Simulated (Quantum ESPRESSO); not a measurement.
Run report: ZrC, geometry relaxation (part 1 of 2)

ZrC (P1, 4 atoms in the cell), computed with Kohn-Sham DFT of a periodic cell, LDA, PseudoDojo 0.4.1 SR LDA stringent, no spin polarisation (Quantum ESPRESSO 7.5).

The structure derives from an entry of the Crystallography Open Database.

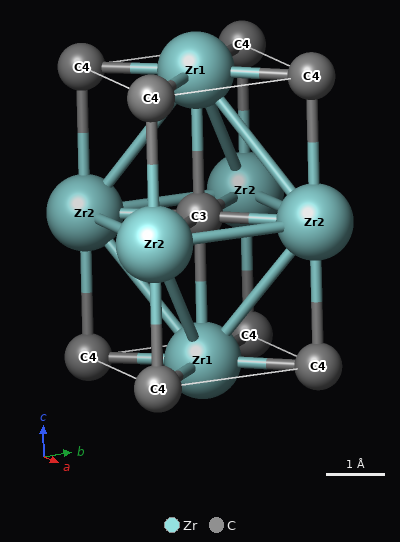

**Figure 1.** The input geometry (ball-and-stick view of the cell of the calculation, seen slightly off an axis; atoms are numbered from 1 in the order of the input). An atom can appear more than once, as a periodic image.

Input file
```
&CONTROL
  calculation = 'relax'
  prefix = 'pwscf'
  outdir = './tmp'
  pseudo_dir = './pseudo'
  tprnfor = .true.
  disk_io = 'low'
  nstep = 40
  forc_conv_thr = 0.0004
  etot_conv_thr = 1d-05
/
&SYSTEM
  ibrav = 0
  nat = 4
  ntyp = 2
  ecutwfc = 82
  nbnd = 24
  occupations = 'smearing'
  smearing = 'mv'
  degauss = 0.00367493
/
&ELECTRONS
  conv_thr = 8d-10
  electron_maxstep = 120
  mixing_beta = 0.5
/
&IONS
  ion_dynamics = 'bfgs'
/
ATOMIC_SPECIES
Zr    91.2240 Zr.upf
C     12.0110 C.upf
CELL_PARAMETERS angstrom
  -0.1031204800   -2.3733996200   -2.1089410100
   0.0611475300    2.3921154200   -2.1276568100
   5.0991471400    0.1642680100    0.0419729600
ATOMIC_POSITIONS angstrom
Zr    -0.0029095891    0.0061484962   -2.1151415291
Zr     2.5322670842    0.0736053923    0.0124065635
C      2.5348750959    0.0941649697   -2.0903053861
C      4.9889683106   -2.2000666326   -2.0685525792
K_POINTS automatic
4 4 3 0 0 0
```

Machine: 1 thread of Intel Xeon (Sapphire Rapids), 16 GiB of memory available, shared host.

Run as:
```bash
OMP_NUM_THREADS=1 pw.x -in pw.in > pw.out
```

What the program printed
```
This program is part of the open-source Quantum ESPRESSO suite
     for quantum simulation of materials; please cite
         "P. Giannozzi et al., J. Phys.:Condens. Matter 21 395502 (2009);
         "P. Giannozzi et al., J. Phys.:Condens. Matter 29 465901 (2017);
         "P. Giannozzi et al., J. Chem. Phys. 152 154105 (2020);
          URL
     in publications or presentations arising from this work. More details at

     G-vector sticks info
     --------------------
     sticks:   dense  smooth     PW     G-vecs:    dense   smooth      PW
     Sum         941     941    281                34817    34817    5637

     Using Slab Decomposition

     bravais-lattice index     =            0
     lattice parameter (alat)  =       6.0031  a.u.
     unit-cell volume          =     346.9482 (a.u.)^3
     number of atoms/cell      =            4
     number of atomic types    =            2
     number of electrons       =        32.00
     number of Kohn-Sham states=           24
     kinetic-energy cutoff     =      82.0000  Ry
     charge density cutoff     =     328.0000  Ry
     scf convergence threshold =      8.0E-10
     mixing beta               =       0.5000
     number of iterations used =            8  plain     mixing
     energy convergence thresh.=      1.0E-05
     force convergence thresh. =      4.0E-04
     Exchange-correlation= SLA  PW   NOGX NOGC
                           (   1   4   0   0   0   0   0)
     nstep                     =           40

     celldm(1)=   6.003054  celldm(2)=   0.000000  celldm(3)=   0.000000
     celldm(4)=   0.000000  celldm(5)=   0.000000  celldm(6)=   0.000000

     crystal axes: (cart. coord. in units of alat)
               a(1) = (  -0.032462  -0.747132  -0.663882 )
               a(2) = (   0.019249   0.753024  -0.669774 )
               a(3) = (   1.605182   0.051711   0.013213 )

     reciprocal axes: (cart. coord. in units 2 pi/alat)
               b(1) = (  0.027799 -0.670513 -0.753056 )
               b(2) = ( -0.015250  0.664190 -0.746733 )
               b(3) = (  0.623728 -0.021525 -0.006275 )

     PseudoPot. # 1 for Zr read from file:
     Zr.upf
     Pseudo is Norm-conserving + core correction, Zval = 12.0
     Generated using ONCVPSP code by D. R. Hamann
     Using radial grid of 1584 points,  6 beta functions with:
                l(1) =   0
                l(2) =   0
                l(3) =   1
                l(4) =   1
                l(5) =   2
                l(6) =   2

     PseudoPot. # 2 for C  read from file:
     C.upf
     Pseudo is Norm-conserving + core correction, Zval =  4.0
     Generated using ONCVPSP code by D. R. Hamann
     Using radial grid of 1234 points,  4 beta functions with:
                l(1) =   0
                l(2) =   0
                l(3) =   1
                l(4) =   1

     atomic species   valence    mass     pseudopotential
     Zr               12.00    91.22400     Zr( 1.00)
     C                 4.00    12.01100     C ( 1.00)

     No symmetry found

   Cartesian axes

     site n.     atom                  positions (alat units)
         1        Zr     tau(   1) = (  -0.0009159   0.0019355  -0.6658341  )
         2        Zr     tau(   2) = (   0.7971428   0.0231705   0.0039055  )
         3        C      tau(   3) = (   0.7979638   0.0296426  -0.6580159  )
         4        C      tau(   4) = (   1.5704979  -0.6925681  -0.6511682  )

     number of k points=    26  Marzari-Vanderbilt smearing, width (Ry)=  0.0037
                       cart. coord. in units 2pi/alat
        k(    1) = (   0.0000000   0.0000000  -0.0000000), wk =   0.0416667
        k(    2) = (   0.2079092  -0.0071749  -0.0020915), wk =   0.0833333
        k(    3) = (  -0.0038125   0.1660476  -0.1866833), wk =   0.0833333
        k(    4) = (   0.2040967   0.1588727  -0.1887748), wk =   0.0833333
        k(    5) = (  -0.2117217   0.1732224  -0.1845918), wk =   0.0833333
        k(    6) = (   0.0076251  -0.3320951   0.3733666), wk =   0.0416667
        k(    7) = (   0.2155342  -0.3392700   0.3712751), wk =   0.0833333
        k(    8) = (   0.0069498  -0.1676283  -0.1882640), wk =   0.0833333
        k(    9) = (   0.2148590  -0.1748031  -0.1903555), wk =   0.0833333
        k(   10) = (  -0.2009594  -0.1604534  -0.1861725), wk =   0.0833333
        k(   11) = (   0.0031373  -0.0015807  -0.3749473), wk =   0.0833333
        k(   12) = (   0.2110464  -0.0087556  -0.3770388), wk =   0.0833333
        k(   13) = (  -0.2047719   0.0055942  -0.3728558), wk =   0.0833333
        k(   14) = (   0.0145748  -0.4997234   0.1851026), wk =   0.0833333
        k(   15) = (   0.2224840  -0.5068983   0.1830111), wk =   0.0833333
        k(   16) = (  -0.1933343  -0.4925485   0.1871941), wk =   0.0833333
        k(   17) = (   0.0107623  -0.3336758  -0.0015807), wk =   0.0833333
        k(   18) = (   0.2186715  -0.3408507  -0.0036722), wk =   0.0833333
        k(   19) = (  -0.1971469  -0.3265010   0.0005108), wk =   0.0833333
        k(   20) = (  -0.0138996   0.3352565   0.3765280), wk =   0.0416667
        k(   21) = (   0.1940096   0.3280816   0.3744365), wk =   0.0833333
        k(   22) = (  -0.0177121   0.5013041   0.1898447), wk =   0.0833333
        k(   23) = (   0.1901971   0.4941292   0.1877532), wk =   0.0833333
        k(   24) = (  -0.2256213   0.5084790   0.1919362), wk =   0.0833333
        k(   25) = (  -0.0062745   0.0031614   0.7498946), wk =   0.0416667
        k(   26) = (   0.2016347  -0.0040135   0.7478031), wk =   0.0833333

     Dense  grid:    34817 G-vectors     FFT dimensions: (  36,  36,  60)

     Initial potential from superposition of free atoms

     starting charge      31.9960, renormalised to      32.0000
     Starting wfcs are   28 randomized atomic wfcs

     Self-consistent Calculation

     iteration #  1     ecut=    82.00 Ry     beta= 0.50
     Davidson diagonalization with overlap
     ethr =  1.00E-02,  avg # of iterations =  2.1

     total energy              =    -226.52537030 Ry
     estimated scf accuracy    <       1.31516203 Ry

     iteration #  2     ecut=    82.00 Ry     beta= 0.50
     Davidson diagonalization with overlap
     ethr =  4.11E-03,  avg # of iterations =  2.7

     total energy              =    -226.94433152 Ry
     estimated scf accuracy    <       0.69312556 Ry

     iteration #  3     ecut=    82.00 Ry     beta= 0.50
     Davidson diagonalization with overlap
     ethr =  2.17E-03,  avg # of iterations =  1.8

     total energy              =    -227.04176339 Ry
     estimated scf accuracy    <       0.01636557 Ry

     iteration #  4     ecut=    82.00 Ry     beta= 0.50
     Davidson diagonalization with overlap
     ethr =  5.11E-05,  avg # of iterations =  4.8

     total energy              =    -227.04905947 Ry
     estimated scf accuracy    <       0.00353312 Ry

     iteration #  5     ecut=    82.00 Ry     beta= 0.50
     Davidson diagonalization with overlap
     ethr =  1.10E-05,  avg # of iterations =  3.4

     total energy              =    -227.04967348 Ry
     estimated scf accuracy    <       0.00050574 Ry

     iteration #  6     ecut=    82.00 Ry     beta= 0.50
     Davidson diagonalization with overlap
     ethr =  1.58E-06,  avg # of iterations =  4.5

     total energy              =    -227.04975356 Ry
     estimated scf accuracy    <       0.00015637 Ry

     iteration #  7     ecut=    82.00 Ry     beta= 0.50
     Davidson diagonalization with overlap
     ethr =  4.89E-07,  avg # of iterations =  1.1

     total energy              =    -227.04976358 Ry
     estimated scf accuracy    <       0.00001592 Ry

     iteration #  8     ecut=    82.00 Ry     beta= 0.50
     Davidson diagonalization with overlap
     ethr =  4.98E-08,  avg # of iterations =  2.8

     total energy              =    -227.04976929 Ry
     estimated scf accuracy    <       0.00000955 Ry

     iteration #  9     ecut=    82.00 Ry     beta= 0.50
     Davidson diagonalization with overlap
     ethr =  2.98E-08,  avg # of iterations =  1.0

     total energy              =    -227.04976946 Ry
     estimated scf accuracy    <       0.00000152 Ry

     iteration # 10     ecut=    82.00 Ry     beta= 0.50
     Davidson diagonalization with overlap
     ethr =  4.77E-09,  avg # of iterations =  2.3

     total energy              =    -227.04976968 Ry
     estimated scf accuracy    <       0.00000005 Ry

[... 46 further cycles ...]
     iteration #  6     ecut=    82.00 Ry     beta= 0.50
     Davidson diagonalization with overlap
     ethr =  1.18E-11,  avg # of iterations =  2.2

     total energy              =    -227.05045776 Ry
     estimated scf accuracy    <          1.6E-10 Ry

     iteration #  7     ecut=    82.00 Ry     beta= 0.50
     Davidson diagonalization with overlap
     ethr =  5.02E-13,  avg # of iterations =  3.3

     total energy              =    -227.05045776 Ry
     estimated scf accuracy    <          2.0E-11 Ry

     iteration #  8     ecut=    82.00 Ry     beta= 0.50
     Davidson diagonalization with overlap
     ethr =  1.00E-13,  avg # of iterations =  2.0

     End of self-consistent calculation

          k = 0.0000 0.0000-0.0000 (  4361 PWs)   bands (ev):

   -32.9764 -32.8634 -11.5588 -11.0474 -10.8193 -10.8179 -10.7927 -10.6847
     3.6145   4.6888  12.0639  13.2608  15.0235  15.0667  15.3138  15.7295
    15.9179  16.0743  16.2129  16.5136  17.0180  17.8336  18.8125  20.1079

          k = 0.2079-0.0072-0.0021 (  4370 PWs)   bands (ev):

   -32.9484 -32.8919 -11.3846 -11.0125 -10.9864 -10.8618 -10.7856 -10.7198
     4.1058   4.6821  11.5212  12.4338  13.6528  14.5593  14.9103  15.0863
    15.6497  15.7377  17.7549  17.8460  18.3616  18.5437  19.6799  19.7229

          k =-0.0038 0.1660-0.1867 (  4344 PWs)   bands (ev):

   -32.9322 -32.8519 -11.4197 -11.2924 -11.1467 -10.8884 -10.8262 -10.7094
     4.7150   5.6156  11.7109  11.8432  12.5733  13.2787  13.3692  13.4408
    16.8955  16.9012  17.2009  18.1552  18.2667  19.4689  21.0464  21.2420

          k = 0.2041 0.1589-0.1888 (  4354 PWs)   bands (ev):

   -32.9148 -32.8695 -11.4800 -11.3154 -11.0686 -10.8832 -10.8140 -10.7241
     5.1294   5.6919  10.8315  11.5094  12.0901  12.7789  13.2350  13.3228
    16.9454  17.4535  17.8574  18.2135  19.6401  20.1592  21.1351  21.7763

          k =-0.2117 0.1732-0.1846 (  4353 PWs)   bands (ev):

   -32.9097 -32.8746 -11.4586 -11.3224 -11.0797 -10.8902 -10.7821 -10.7538
     5.1849   5.6364  10.9219  11.5812  12.2977  12.3013  13.2641  13.3851
    17.1373  17.3374  17.9258  18.2262  18.8130  20.3908  21.2558  21.7230

          k = 0.0076-0.3321 0.3734 (  4348 PWs)   bands (ev):

   -32.8642 -32.8638 -11.5440 -11.5437 -11.1222 -11.1202 -10.7342 -10.7332
     6.5693   6.5732  10.4031  10.4115  11.8160  11.8165  11.9333  11.9348
    18.0648  18.0816  19.0637  19.0723  20.3865  20.3971  20.7253  20.7265

          k = 0.2155-0.3393 0.3713 (  4350 PWs)   bands (ev):

   -32.8675 -32.8603 -11.6721 -11.6714 -10.9969 -10.9795 -10.7499 -10.7065
     6.8632   6.9488   9.7389   9.7446  11.3878  11.6716  11.8707  11.9934
    18.0649  19.0217  19.6135  19.8393  20.5454  20.6993  21.7970  21.9243

          k = 0.0069-0.1676-0.1883 (  4345 PWs)   bands (ev):

   -32.9298 -32.8494 -11.4213 -11.2792 -11.1474 -10.8853 -10.8516 -10.7254
     4.7251   5.6193  11.6709  11.8946  12.5407  13.2860  13.3222  13.4381
    16.8753  16.9896  17.1057  18.1524  18.2372  19.4442  21.0014  21.2684

          k = 0.2149-0.1748-0.1904 (  4363 PWs)   bands (ev):

   -32.9028 -32.8766 -11.4263 -11.3215 -11.0798 -10.9110 -10.8027 -10.7752
     5.2149   5.6228  11.0087  11.5969  12.2787  12.3021  13.2247  13.2375
    17.2655  17.3081  17.8757  18.1320  18.8587  20.1184  21.4297  21.7877

          k =-0.2010-0.1605-0.1862 (  4361 PWs)   bands (ev):

   -32.9167 -32.8626 -11.4985 -11.3076 -11.0645 -10.8635 -10.8387 -10.7378
     5.1158   5.7147  10.7861  11.5350  12.1003  12.8189  13.1950  13.2108
    16.9487  17.5891  17.8184  18.2170  19.7195  20.1696  20.9628  21.8022

          k = 0.0031-0.0016-0.3749 (  4340 PWs)   bands (ev):

   -32.8824 -32.8411 -11.2907 -11.2616 -11.2011 -11.1515 -11.0024 -10.9376
     5.5952   6.2267  11.3133  11.5752  11.6414  12.1395  13.2405  13.7446
    14.4166  17.7900  19.5963  19.7250  19.8882  20.5295  20.5698  20.6286

          k = 0.2110-0.0088-0.3770 (  4339 PWs)   bands (ev):

   -32.8689 -32.8545 -11.4249 -11.4139 -11.1418 -11.0143 -10.9437 -10.8985
     6.0240   6.3539  10.6763  10.9358  11.9716  12.0701  12.1757  12.7026
    16.1520  18.6495  19.4638  19.6705  20.1137  20.3631  20.9868  20.9996

          k =-0.2048 0.0056-0.3729 (  4332 PWs)   bands (ev):

   -32.8752 -32.8482 -11.4471 -11.3903 -11.1358 -11.0212 -10.9648 -10.8780
     5.9855   6.3960  10.6430  10.9656  11.8208  12.1936  12.2394  12.6433
    16.3010  18.5444  19.3887  19.8630  20.0109  20.4373  20.7966  21.1134

          k = 0.0146-0.4997 0.1851 (  4354 PWs)   bands (ev):

   -32.8456 -32.8231 -11.5228 -11.4748 -11.1574 -11.0654 -11.0285 -10.9990
     5.5037   5.5208  11.5747  12.0500  12.2471  12.3501  13.3162  13.5305
    15.5096  16.7927  18.8609  19.5379  19.8676  20.7091  20.9342  20.9568

          k = 0.2225-0.5069 0.1830 (  4364 PWs)   bands (ev):

   -32.8373 -32.8312 -11.5827 -11.5488 -11.0960 -11.0467 -11.0140 -10.9571
     5.7591   5.8058  10.8631  10.9407  12.1058  12.8497  12.9500  13.2631
    16.0035  16.9326  19.3670  19.7635  20.6145  20.6809  21.8257  21.8702

          k =-0.1933-0.4925 0.1872 (  4352 PWs)   bands (ev):

   -32.8425 -32.8261 -11.5535 -11.5156 -11.1033 -11.0770 -11.0593 -10.9428
     5.7531   5.8169  11.0203  11.0289  12.3414  12.3560  12.9647  13.1061
    16.6466  17.3642  18.2350  19.2905  20.5070  20.7853  21.7015  22.0024

          k = 0.0108-0.3337-0.0016 (  4345 PWs)   bands (ev):

   -32.8989 -32.8260 -11.3642 -11.3051 -11.1482 -11.0488 -11.0130 -10.8753
     4.7525   5.3151  11.5677  11.9488  12.2194  13.6340  14.3187  14.3682
    15.1987  17.2371  17.7682  18.1987  19.0643  19.5967  20.2710  21.2693

          k = 0.2187-0.3409-0.0037 (  4363 PWs)   bands (ev):

   -32.8740 -32.8511 -11.2932 -11.2717 -11.2455 -11.0797 -10.9655 -10.9100
     5.2071   5.3951  11.0029  11.1961  12.3911  12.7840  13.6636  13.9498
    16.3025  17.7379  18.2509  18.6764  19.3090  19.7046  20.9710  22.6720

          k =-0.1971-0.3265 0.0005 (  4354 PWs)   bands (ev):

   -32.8875 -32.8374 -11.3697 -11.2307 -11.1789 -11.0967 -11.0017 -10.8883
     5.0853   5.5181  10.9731  11.2312  12.1633  13.0271  13.6795  13.8269
    16.6949  18.0533  18.7388  18.8141  18.8952  18.9827  20.4408  23.0396

          k =-0.0139 0.3353 0.3765 (  4346 PWs)   bands (ev):

   -32.8593 -32.8589 -11.5572 -11.5569 -11.1169 -11.1144 -10.7519 -10.7507
     6.5930   6.5978  10.3755  10.3855  11.8174  11.8178  11.8621  11.8623
    18.0128  18.0298  19.0335  19.0455  20.3350  20.3500  20.9517  20.9531

          k = 0.1940 0.3281 0.3744 (  4344 PWs)   bands (ev):

   -32.8689 -32.8491 -11.6843 -11.6721 -11.0263 -10.9559 -10.7716 -10.7171
     6.8499   7.0119   9.7259   9.7425  11.3157  11.6891  11.7570  11.9780
    18.0788  18.9264  19.7319  19.7443  20.6625  20.8348  21.7889  21.8613

          k =-0.0177 0.5013 0.1898 (  4358 PWs)   bands (ev):

   -32.8431 -32.8206 -11.5344 -11.4899 -11.1633 -11.0792 -11.0226 -10.9817
     5.5080   5.5229  11.5411  12.0249  12.2571  12.3368  13.3030  13.5135
    15.4614  16.7378  18.8837  19.5652  19.8425  20.8731  20.9169  21.1096

          k = 0.1902 0.4941 0.1878 (  4351 PWs)   bands (ev):

   -32.8445 -32.8191 -11.5782 -11.5337 -11.0991 -11.0871 -11.0618 -10.9129
     5.7401   5.8323  10.9611  10.9911  12.2864  12.3591  12.9376  13.2267
    16.5311  17.2003  18.2622  19.5858  20.6252  20.9379  21.5967  22.0868

          k =-0.2256 0.5085 0.1919 (  4355 PWs)   bands (ev):

   -32.8332 -32.8304 -11.5799 -11.5566 -11.0953 -11.0452 -11.0046 -10.9895
     5.7483   5.8256  10.8481  10.9701  12.0649  12.8871  12.9630  13.1320
    16.0491  17.0490  19.2721  19.4171  20.7730  20.7961  21.8124  21.9520

          k =-0.0063 0.0032 0.7499 (  4346 PWs)   bands (ev):

   -32.8204 -32.7885 -11.5674 -11.5487 -11.2556 -11.2179 -11.1259 -10.9397
     4.7045   4.7051  12.6832  12.8531  13.2641  14.1288  14.2316  14.6725
    14.7398  15.7712  18.2591  19.4698  19.7200  19.9800  20.9887  21.2832

          k = 0.2016-0.0040 0.7478 (  4344 PWs)   bands (ev):

   -32.8124 -32.7964 -11.4821 -11.4690 -11.3117 -11.3062 -11.1058 -11.0034
     4.9512   4.9576  12.5829  12.5894  12.9637  12.9866  13.5060  13.9851
    15.8270  16.5413  18.1733  18.5144  21.0128  21.0169  21.1561  21.2135

     the Fermi energy is    15.0962 ev

!    total energy              =    -227.05045776 Ry
     estimated scf accuracy    <          1.2E-12 Ry
     smearing contrib. (-TS)   =      -0.00002903 Ry
     internal energy E=F+TS    =    -227.05042874 Ry

     The total energy is F=E-TS. E is the sum of the following terms:
     one-electron contribution =     -16.16266262 Ry
     hartree contribution      =      26.02182972 Ry
     xc contribution           =     -48.65519787 Ry
     ewald contribution        =    -188.25439798 Ry

     convergence has been achieved in   8 iterations

     Forces acting on atoms (cartesian axes, Ry/au):

     atom    1 type  1   force =     0.00027977    0.00029028    0.00011860
     atom    2 type  1   force =    -0.00048748   -0.00005203    0.00050328
     atom    3 type  2   force =     0.00050266   -0.00001439   -0.00058435
     atom    4 type  2   force =    -0.00029495   -0.00022385   -0.00003753
```

The LDA relaxation behind this (4 atoms in its input) took 2.6 min (wall time) on one thread of Intel Xeon Platinum 8488C (Sapphire Rapids). The machine was shared with other jobs, which can slow a run.
